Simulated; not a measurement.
# NaCl: phonon dispersion

NaCl, cubic, space group Fm3̄m (No. 225); a = 5.620 Å. The phonons were computed with PBEsol by density-functional perturbation theory on 4 × 4 × 4 wavevectors (a plane-wave cutoff of 420 eV and 8 × 8 × 8 k-points). The density of states beside it is slightly smoothed.

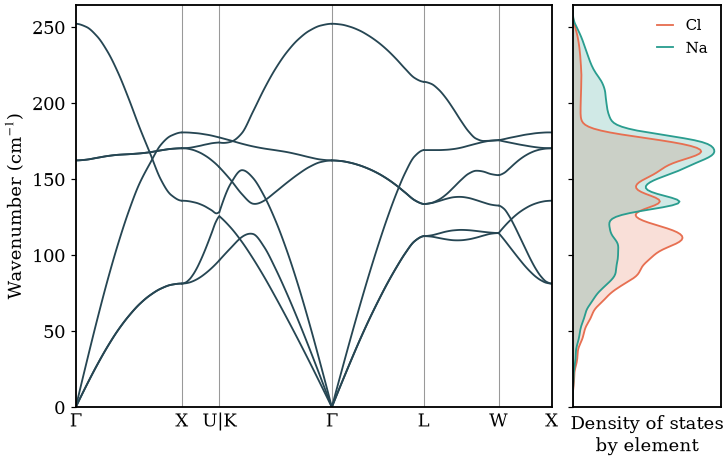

With two atoms in the primitive cell there are six branches, three of them acoustic. On the lines shown the spectrum ends at 252 cm⁻¹, at Γ. Half of the modes lie below 143 cm⁻¹, and the density of states is highest near 168 cm⁻¹. Along Γ–X, for example, the two lowest branches coincide: they are the transverse acoustic pair, which reaches 81.3 cm⁻¹ at X. The slopes of the acoustic branches next to Γ give speeds of sound towards X of 2.4 km/s for the two transverse waves and 4.9 km/s for the longitudinal one. Close to Γ the long-range electric field of the longitudinal optical vibrations matters: towards X the highest mode starts at 252 cm⁻¹, while without that field no zone-centre mode would lie above 162 cm⁻¹.

| point | frequencies (cm⁻¹) |
| --- | --- |
| Γ | 0.0 (3×), 162 (2×), 252 |
| X | 81.3 (2×), 136, 170 (2×), 181 |
| U, K | 96.6, 126, 128, 158, 174, 177 |
| L | 112 (2×), 134 (2×), 169, 214 |
| W | 114 (2×), 133, 153, 176 (2×) |

The run (DFPT phonons, PBEsol, NaCl, 2 atoms, k-mesh 8×8×8, cutoff 420 eV, q-mesh 4×4×4) took 41 s on 4 threads of Intel Xeon Platinum 8375C at 2.90GHz (Ice Lake), shared host.
